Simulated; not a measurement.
**Geometry relaxation, with input and output: HCl**

- system: HCl
- method: RKS PBE0-D4/def2-TZVP

Figures and captions count atoms from 1; the log counts them from 0 in places.

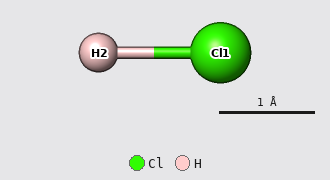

**Figure 1.** The starting structure (ball-and-stick view, seen on its broad side; atoms are numbered from 1 in the order of the input). Bond lengths as drawn: Cl–H 1.29 Å.

**Summary**

| quantity | value |
| --- | --- |
| outcome | converged |
| total energy | −12535.3211 eV |
| mean-field energy | −12535.3165 eV |
| dispersion energy | −0.0046 eV |
| SCF solution under orbital rotations | stable |
| largest force (length of the vector) at the end | 0.001 eV/Å |
| dipole moment | 1.26 D |
| hardware | 4 threads of Arm Neoverse V2, 23 GiB of memory available, shared host |
| wall time | 0.55 s (CPU time 1.4 s) |
| peak memory | 0.43 GiB |

**Input file**
```yaml
crystal:
  periodic: [false, false, false]
  atoms:
    - {symbol: Cl, position_ang: [-0.393645, 0.118533, -2.500414]}
    - {symbol: H, position_ang: [0.350005, -0.050294, -1.465945]}
basis:
  gaussian: {orbitals: def2-TZVP}
hamiltonian: {xc: pbe0, dispersion: d4}
relax: {f_tol: 0.005, max_steps: 200}
```

Launched with:
```bash
dft run in.yaml --threads 4 --pin off --events-out ev --progress --plain --max-ram 9574MiB
```

**Log**
```
Functional definition: PBE0
  name "PBE0"
  cite "Adamo & Barone, J. Chem. Phys. 110, 6158 (1999) doi:10.1063/1.478522"
  cite "Perdew, Burke & Ernzerhof, Phys. Rev. Lett. 77, 3865 (1996) doi:10.1103/PhysRevLett.77.3865"
  parent pbe
  parameter a = 0.25
  parameter kappa = 0.804
  parameter beta = 0.06672455060314922
  exchange = (1 - a)*pbe_x(kappa = kappa, mu = beta*pi^2/3) + a*exact_x
  correlation = pbe_c(beta = beta)
312 factors; their error is unknown
mean field evaluation 1: about -12535.0589 eV, gradient 9.4e0 eV
mean field evaluation 2: about -12535.1393 eV, gradient 8.7e0 eV
mean field evaluation 4: about -12535.2772 eV, gradient 2.2e-1 eV
mean field evaluation 8: about -12535.3158 eV, gradient 5.7e-4 eV
mean field -12535.31581955 eV, -460.6643596264 hartree, gradient 4.2e-5 eV, S^2 0.000000; 0 other end points of the search recorded, 0 dependent functions left out
the calculation of the forces begins
reference -12535.31583493 eV, -460.6643601915 hartree; 9, 9 occupied and 34, 34 virtual orbitals, 312 factors
relax step   1: F+E_penalty+E_count = -12535.32040243 eV  Δ(F+E_penalty+E_count) = +0.000e0 eV  max|allowed force component| = 1.612e-1 eV/Å  Δτ_max = 0.0000 Å  (20 SCF iters, accepted)
these checks for a lower state are left out or cut short: starts, cluster_reference, orbital_swaps, neighbouring_geometries, increment
312 factors; their error is unknown
mean field evaluation 16: about -12535.3164 eV, gradient 9.5e-6 eV
mean field -12535.31635234 eV, -460.6643792060 hartree, gradient 9.9e-6 eV, S^2 0.000000; 0 other end points of the search recorded, 0 dependent functions left out
the calculation of the forces begins
reference -12535.31636770 eV, -460.6643797703 hartree; 9, 9 occupied and 34, 34 virtual orbitals, 312 factors
relax step   2: F+E_penalty+E_count = -12535.32093226 eV  Δ(F+E_penalty+E_count) = -5.298e-4 eV  max|allowed force component| = 6.576e-2 eV/Å  Δτ_max = 0.0019 Å  (25 SCF iters, accepted)
these checks for a lower state are left out or cut short: starts, cluster_reference, orbital_swaps, neighbouring_geometries, increment
312 factors; their error is unknown
mean field -12535.31645842 eV, -460.6643831041 hartree, gradient 1.0e-5 eV, S^2 0.000000; 0 other end points of the search recorded, 0 dependent functions left out
the calculation of the forces begins
reference -12535.31647376 eV, -460.6643836680 hartree; 9, 9 occupied and 34, 34 virtual orbitals, 312 factors
relax step   3: F+E_penalty+E_count = -12535.32103630 eV  Δ(F+E_penalty+E_count) = -1.040e-4 eV  max|allowed force component| = 6.804e-4 eV/Å  Δτ_max = 0.0013 Å  (25 SCF iters, accepted)
312 factors; their error is unknown
mean field evaluation 32: about -12535.1427 eV, gradient 8.7e0 eV
```

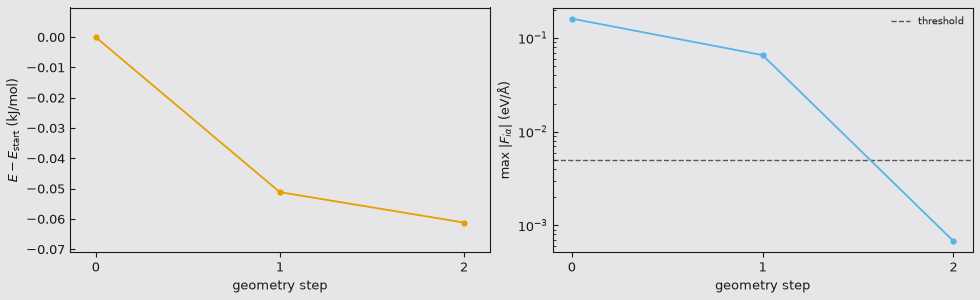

**Figure 2.** Progress of the relaxation, step by step (the first geometry is step 0 here and step 1 in the log). The energy falls by 0.06 kJ/mol in 2 geometry steps. Largest force component: 0.16 eV/Å at the start, 0.00068 eV/Å at the end. The atoms keep their places after the best rigid fit (all moves are under 0.005 Å). Distances before and after: Cl1–H2 1.285 → 1.279 Å. (Atoms are counted from 1 in the order of the input.)

```
mean field -12535.31645842 eV, -460.6643831041 hartree, gradient 1.0e-5 eV, S^2 0.000000; 1 other end points of the search recorded, 0 dependent functions left out
the calculation of the forces begins
reference -12535.31647376 eV, -460.6643836680 hartree; 9, 9 occupied and 34, 34 virtual orbitals, 312 factors
Total energy: -12535.32105165 eV, -460.6645519023 hartree
Atom 0 at    -0.391817     0.118118    -2.497870 Å, force    -0.000489     0.000111    -0.000680 eV/Å
Atom 1 at     0.348177    -0.049879    -1.468489 Å, force     0.000489    -0.000111     0.000680 eV/Å
Dipole moment:     0.151957    -0.034498     0.211383 e Å
```

**Trajectory as extended XYZ (Å, eV, eV/Å), 3 frames, from step=1 to step=3**
```
2
Properties=species:S:1:pos:R:3:forces:R:3 step=1 energy=-12535.32040
Cl   -0.3936    0.1185   -2.5004    0.1159  -0.0263   0.1612
H     0.3500   -0.0503   -1.4659   -0.1159   0.0263  -0.1612
2
Properties=species:S:1:pos:R:3:forces:R:3 step=2 energy=-12535.32093
Cl   -0.3926    0.1183   -2.4989    0.0473  -0.0107   0.0658
H     0.3489   -0.0500   -1.4675   -0.0473   0.0107  -0.0658
2
Properties=species:S:1:pos:R:3:forces:R:3 step=3 energy=-12535.32104
Cl   -0.3918    0.1181   -2.4979   -0.0005   0.0001  -0.0007
H     0.3482   -0.0499   -1.4685    0.0005  -0.0001   0.0007
```
